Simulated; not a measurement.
**C₆H₉FGeO₆: one molecule under many settings**

How do the results and run time of C₆H₉FGeO₆ respond when the settings are drawn wide?

Program: an electronic-structure code, Gaussian basis. Level of theory: the settings change from run to run. These are calculated values, not measurements.

### Step 1. The relaxed structure

An earlier PBE0-D4 in a triple-zeta def2 set relaxation fixed the geometry.

23 atoms, charge 0, spin multiplicity 1.

Atoms are counted from 1 here; the program's logs count them from 0.

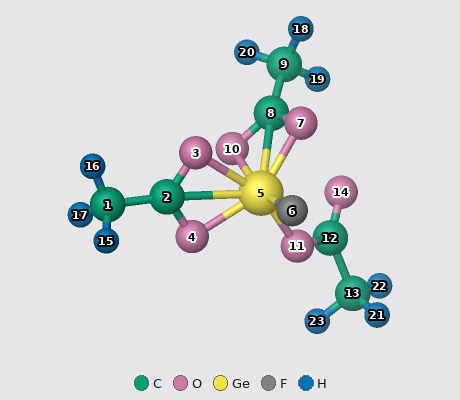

The geometry (carbon teal, oxygen pink, germanium yellow, fluorine grey, hydrogen blue); atoms are numbered from 1 in the order of the file.

### Step 2. revPBE/x2c-TZVPPall

Options: a grid of angular degree 47, D3(BJ) dispersion.

in.yaml

```yaml
crystal:
  periodic: [false, false, false]
  atoms:
    - {symbol: C, position_ang: [0.364084, 2.803105, -2.941691]}
    - {symbol: C, position_ang: [0.571643, 1.833154, -1.842123]}
    - {symbol: O, position_ang: [1.300681, 0.819665, -1.935439]}
    - {symbol: O, position_ang: [-0.005440, 1.998929, -0.708601]}
    - {symbol: Ge, position_ang: [0.795440, 0.420484, 0.027099]}
    - {symbol: F, position_ang: [2.299355, 1.091861, 0.545400]}
    - {symbol: O, position_ang: [1.354278, -1.404941, -0.104836]}
    - {symbol: C, position_ang: [0.218623, -1.751522, -0.581528]}
    - {symbol: C, position_ang: [-0.116624, -3.167149, -0.821343]}
    - {symbol: O, position_ang: [-0.582809, -0.801730, -0.794157]}
    - {symbol: O, position_ang: [-0.057253, 0.558914, 1.613144]}
    - {symbol: C, position_ang: [-0.616146, -0.410012, 2.331962]}
    - {symbol: C, position_ang: [-1.211781, 0.127766, 3.599245]}
    - {symbol: O, position_ang: [-0.644761, -1.573577, 2.016964]}
    - {symbol: H, position_ang: [0.716682, 3.783926, -2.616648]}
    - {symbol: H, position_ang: [0.896989, 2.489543, -3.835176]}
    - {symbol: H, position_ang: [-0.704753, 2.891003, -3.143604]}
    - {symbol: H, position_ang: [0.771631, -3.729020, -1.103541]}
    - {symbol: H, position_ang: [-0.486438, -3.554078, 0.132801]}
    - {symbol: H, position_ang: [-0.901172, -3.255922, -1.569101]}
    - {symbol: H, position_ang: [-0.434117, 0.616843, 4.188798]}
    - {symbol: H, position_ang: [-1.664122, -0.680120, 4.169040]}
    - {symbol: H, position_ang: [-1.959187, 0.886177, 3.358732]}
basis:
  gaussian: {orbitals: x2c-TZVPPall, final_grid: {core_spheres: 20, valence_spheres: 16, degree: 47}}
hamiltonian: {xc: {name: revPBE}, dispersion: d3bj}
output: {forces: true}
```

The run is started by

```bash
$ dft run in.yaml --threads 11 --pin off --events-out ev --progress --plain --max-ram 174080MiB --backend cuda --devices 0, --max-vram 75GiB
```

Output, shortened:

```text
Functional definition: revPBE
  name "revPBE"
  cite "Zhang & Yang, Phys. Rev. Lett. 80, 890 (1998) doi:10.1103/PhysRevLett.80.890"
  cite "Perdew, Burke & Ernzerhof, Phys. Rev. Lett. 77, 3865 (1996) doi:10.1103/PhysRevLett.77.3865"
[...]
3053 factors; their error is unknown
[...]
mean field -78496.13544397 eV, -2884.6797709743 hartree, gradient 1.2e-5 eV, S^2 0.000000; 0 other end points of the search recorded, 0 dependent functions left out
[...]
reference -78496.13552324 eV, -2884.6797738875 hartree; 67, 67 occupied and 510, 510 virtual orbitals, 3053 factors
Total energy: -78497.59837850 eV, -2884.7335328265 hartree
Relativity: scalar
Atom 0 at     0.364084     2.803105    -2.941691 Å, force    -0.031409     0.138982    -0.164084 eV/Å
Atom 1 at     0.571643     1.833154    -1.842123 Å, force    -0.142477     0.457131    -0.432101 eV/Å
Atom 2 at     1.300681     0.819665    -1.935439 Å, force     0.931085    -0.932826    -0.705454 eV/Å
Atom 3 at    -0.005440     1.998929    -0.708601 Å, force    -0.878686     0.839262     0.755500 eV/Å
Atom 4 at     0.795440     0.420484     0.027099 Å, force    -0.107875    -0.134165    -0.040686 eV/Å
Atom 5 at     2.299355     1.091861     0.545400 Å, force     0.868327     0.386815     0.328084 eV/Å
Atom 6 at     1.354278    -1.404941    -0.104836 Å, force     1.313898    -0.485392     0.394649 eV/Å
Atom 7 at     0.218623    -1.751522    -0.581528 Å, force    -0.068250    -0.576846    -0.154339 eV/Å
Atom 8 at    -0.116624    -3.167149    -0.821343 Å, force    -0.047277    -0.212564    -0.036884 eV/Å
Atom 9 at    -0.582809    -0.801730    -0.794157 Å, force    -1.293414     0.520428    -0.491310 eV/Å
Atom 10 at    -0.057253     0.558914     1.613144 Å, force     0.028342     0.934747     0.225745 eV/Å
Atom 11 at    -0.616146    -0.410012     2.331962 Å, force    -0.137379     0.351919     0.377699 eV/Å
Atom 12 at    -1.211781     0.127766     3.599245 Å, force    -0.093081     0.123421     0.204661 eV/Å
Atom 13 at    -0.644761    -1.573577     2.016964 Å, force    -0.097396    -1.453087    -0.252786 eV/Å
Atom 14 at     0.716682     3.783926    -2.616648 Å, force     0.067572     0.218829     0.040116 eV/Å
Atom 15 at     0.896989     2.489543    -3.835176 Å, force     0.101788    -0.044575    -0.199066 eV/Å
Atom 16 at    -0.704753     2.891003    -3.143604 Å, force    -0.219480     0.039111    -0.067639 eV/Å
Atom 17 at     0.771631    -3.729020    -1.103541 Å, force     0.172501    -0.143118    -0.064865 eV/Å
Atom 18 at    -0.486438    -3.554078     0.132801 Å, force    -0.078299    -0.110102     0.173319 eV/Å
Atom 19 at    -0.901172    -3.255922    -1.569101 Å, force    -0.163877    -0.044768    -0.158768 eV/Å
Atom 20 at    -0.434117     0.616843     4.188798 Å, force     0.145861     0.114319     0.154049 eV/Å
Atom 21 at    -1.664122    -0.680120     4.169040 Å, force    -0.099771    -0.157978     0.130315 eV/Å
Atom 22 at    -1.959187     0.886177     3.358732 Å, force    -0.170702     0.170456    -0.016153 eV/Å
Dipole moment:    -0.431121     0.083360    -0.597170 e Å
```

Wall time 8.5 s (1 × H100 with 11 threads of AMD EPYC 7R13, shared host).

Largest force 1.495 eV/Å, dipole 3.56 D.

### Step 3. revPBE/x2c-TZVPPall

Set apart from the defaults: D3(BJ) with three-body dispersion.

in.yaml: that of step 2 with these lines changed.

```diff
@@ -27,4 +27,3 @@
 basis:
-  gaussian: {orbitals: x2c-TZVPPall, final_grid: {core_spheres: 20, valence_spheres: 16, degree: 47}}
-hamiltonian: {xc: {name: revPBE}, dispersion: d3bj}
-output: {forces: true}
+  gaussian: {orbitals: x2c-TZVPPall}
+hamiltonian: {xc: {name: revPBE}, dispersion: d3bjatm}
```

Same command.

Output:

```text
Functional definition: revPBE
  name "revPBE"
  cite "Zhang & Yang, Phys. Rev. Lett. 80, 890 (1998) doi:10.1103/PhysRevLett.80.890"
  cite "Perdew, Burke & Ernzerhof, Phys. Rev. Lett. 77, 3865 (1996) doi:10.1103/PhysRevLett.77.3865"
  parameter kappa = 1.245
  parameter beta = 0.06672455060314922
  exchange = pbe_x(kappa = kappa, mu = beta*pi^2/3)
  correlation = pbe_c(beta = beta)
3053 factors; their error is unknown
mean field evaluation 1: about -78465.2924 eV, gradient 1.3e2 eV
mean field evaluation 2: about -78415.5831 eV, gradient 2.1e2 eV
mean field evaluation 4: about -78495.3519 eV, gradient 2.2e1 eV
mean field evaluation 8: about -78496.1964 eV, gradient 5.6e-1 eV
mean field evaluation 16: about -78496.1354 eV, gradient 3.3e-2 eV
mean field -78496.13541216 eV, -2884.6797698054 hartree, gradient 3.0e-5 eV, S^2 0.000000; 0 other end points of the search recorded, 0 dependent functions left out
reference -78496.13548877 eV, -2884.6797726206 hartree; 67, 67 occupied and 510, 510 virtual orbitals, 3053 factors
Total energy: -78497.59741071 eV, -2884.7334972610 hartree
Relativity: scalar
```

It took 9.5 s on 1 × H100 with 11 threads of AMD EPYC 7R13, shared host.

### Step 4. LC-wPBE/cc-pVTZ

This run has unrestricted orbitals, the search for lower states set to off.

in.yaml: that of step 3 with these lines changed.

```diff
@@ -27,3 +27,5 @@
 basis:
-  gaussian: {orbitals: x2c-TZVPPall}
-hamiltonian: {xc: {name: revPBE}, dispersion: d3bjatm}
+  gaussian: {orbitals: cc-pVTZ}
+magnetization: {spin_polarized: true, initial_magnetization: 0}
+hamiltonian: {xc: {name: LC-wPBE}}
+scf: {lower_state_search: off}
```

Launched as before.

Output, shortened:

```text
Functional definition: LC-wPBE
  name "LC-wPBE"
  cite "Vydrov & Scuseria, J. Chem. Phys. 125, 234109 (2006) doi:10.1063/1.2409292"
  cite "Heyd & Scuseria, J. Chem. Phys. 120, 7274 (2004) doi:10.1063/1.1668634"
  cite "Ernzerhof & Perdew, J. Chem. Phys. 109, 3313 (1998) doi:10.1063/1.476928"
  cite "Perdew, Burke & Ernzerhof, Phys. Rev. Lett. 77, 3865 (1996) doi:10.1103/PhysRevLett.77.3865"
  parent pbe
[...]
3029 factors; their error is unknown
870 factors; integrals over basis functions are off by at most 1.9e-5 eV
[...]
mean field -77879.60328967 eV, -2862.0226322044 hartree, gradient 5.7e-6 eV, S^2 0.000000; 0 other end points of the search recorded, 0 dependent functions left out
reference -77879.60328968 eV, -2862.0226322048 hartree; 67, 67 occupied and 492, 492 virtual orbitals, 3029 factors
Total energy: -77879.60328968 eV, -2862.0226322048 hartree
Checks for a lower state left out: stability, starts, cluster_reference, orbital_swaps, neighbouring_geometries, increment
```

Run time: 7.5 s. Hardware: 1 × H100 with 11 threads of AMD EPYC 7R13, shared host.

⟨S²⟩ 0.000.

### Step 5. PBE-QIDH/6-31G

This run has unrestricted orbitals, coordinates scaled by 1.12, the search for lower states set to off.

in.yaml

```yaml
crystal:
  periodic: [false, false, false]
  atoms:
    - {symbol: C, position_ang: [0.407774, 3.139478, -3.294693]}
    - {symbol: C, position_ang: [0.640240, 2.053132, -2.063177]}
    - {symbol: O, position_ang: [1.456762, 0.918025, -2.167692]}
    - {symbol: O, position_ang: [-0.006093, 2.238800, -0.793633]}
    - {symbol: Ge, position_ang: [0.890892, 0.470942, 0.030351]}
    - {symbol: F, position_ang: [2.575278, 1.222884, 0.610848]}
    - {symbol: O, position_ang: [1.516791, -1.573533, -0.117416]}
    - {symbol: C, position_ang: [0.244858, -1.961705, -0.651311]}
    - {symbol: C, position_ang: [-0.130619, -3.547207, -0.919904]}
    - {symbol: O, position_ang: [-0.652746, -0.897938, -0.889456]}
    - {symbol: O, position_ang: [-0.064124, 0.625984, 1.806722]}
    - {symbol: C, position_ang: [-0.690084, -0.459214, 2.611797]}
    - {symbol: C, position_ang: [-1.357195, 0.143098, 4.031155]}
    - {symbol: O, position_ang: [-0.722133, -1.762406, 2.259000]}
    - {symbol: H, position_ang: [0.802684, 4.237997, -2.930645]}
    - {symbol: H, position_ang: [1.004628, 2.788288, -4.295397]}
    - {symbol: H, position_ang: [-0.789323, 3.237923, -3.520836]}
    - {symbol: H, position_ang: [0.864227, -4.176503, -1.235966]}
    - {symbol: H, position_ang: [-0.544811, -3.980567, 0.148737]}
    - {symbol: H, position_ang: [-1.009312, -3.646633, -1.757393]}
    - {symbol: H, position_ang: [-0.486211, 0.690864, 4.691454]}
    - {symbol: H, position_ang: [-1.863817, -0.761734, 4.669325]}
    - {symbol: H, position_ang: [-2.194290, 0.992519, 3.761780]}
basis:
  gaussian: {orbitals: 6-31G}
magnetization: {spin_polarized: true, initial_magnetization: 0}
hamiltonian: {xc: {name: PBE-QIDH}}
scf: {lower_state_search: off}
output: {forces: true}
```

The run is started by

```bash
$ dft run in.yaml --threads 11 --pin off --events-out ev --progress --plain --max-ram 174080MiB --backend cpu
```

Output, shortened:

```text
Functional definition: PBE-QIDH
  name "PBE-QIDH"
  cite "Brémond, Sancho-García, Pérez-Jiménez & Adamo, J. Chem. Phys. 141, 031101 (2014) doi:10.1063/1.4890314"
  cite "Perdew, Burke & Ernzerhof, Phys. Rev. Lett. 77, 3865 (1996) doi:10.1103/PhysRevLett.77.3865"
[...]
1828 factors; integrals over basis functions are off by at most 2.2e-4 eV
[...]
mean field -77792.69937615 eV, -2858.8289722881 hartree, gradient 7.5e-6 eV, S^2 0.000000; 0 other end points of the search recorded, 0 dependent functions left out
22 core orbitals not correlated: weight in the atoms' cores, before any rotation towards them, 1.000 or more for the frozen orbitals, at most 0.000 for the correlated occupied ones
reference -77792.69939094 eV, -2858.8289728317 hartree; 45, 45 occupied and 97, 97 virtual orbitals, 1828 factors
second order -57.35988985 eV of doubles, -0.00000000 eV of singles
[...]
Atom 14 at     0.802684     4.237997    -2.930645 Å, force    -0.993150    -3.066882    -0.863795 eV/Å
Atom 15 at     1.004628     2.788288    -4.295397 Å, force    -1.594439     0.794550     2.903381 eV/Å
Atom 16 at    -0.789323     3.237923    -3.520836 Å, force     3.241984    -0.417399     0.706153 eV/Å
Atom 17 at     0.864227    -4.176503    -1.235966 Å, force    -2.656619     1.925413     0.840492 eV/Å
Atom 18 at    -0.544811    -3.980567     0.148737 Å, force     1.124725     1.289365    -2.820771 eV/Å
Atom 19 at    -1.009312    -3.646633    -1.757393 Å, force     2.471753     0.490219     2.277209 eV/Å
Atom 20 at    -0.486211     0.690864     4.691454 Å, force    -2.260044    -1.566519    -1.899627 eV/Å
Atom 21 at    -1.863817    -0.761734     4.669325 Å, force     1.469831     2.347303    -1.942485 eV/Å
Atom 22 at    -2.194290     0.992519     3.761780 Å, force     2.285654    -2.369389     0.574266 eV/Å
Dipole moment:    -0.674162    -0.046497    -0.682795 e Å
Checks for a lower state left out: starts, cluster_reference, orbital_swaps, neighbouring_geometries, increment
```

It took 17 s on 11 threads of AMD EPYC 7R13, shared host.

Largest force 6.756 eV/Å, dipole 4.61 D, ⟨S²⟩ 0.000.

(Continued in part 2 of 2.)
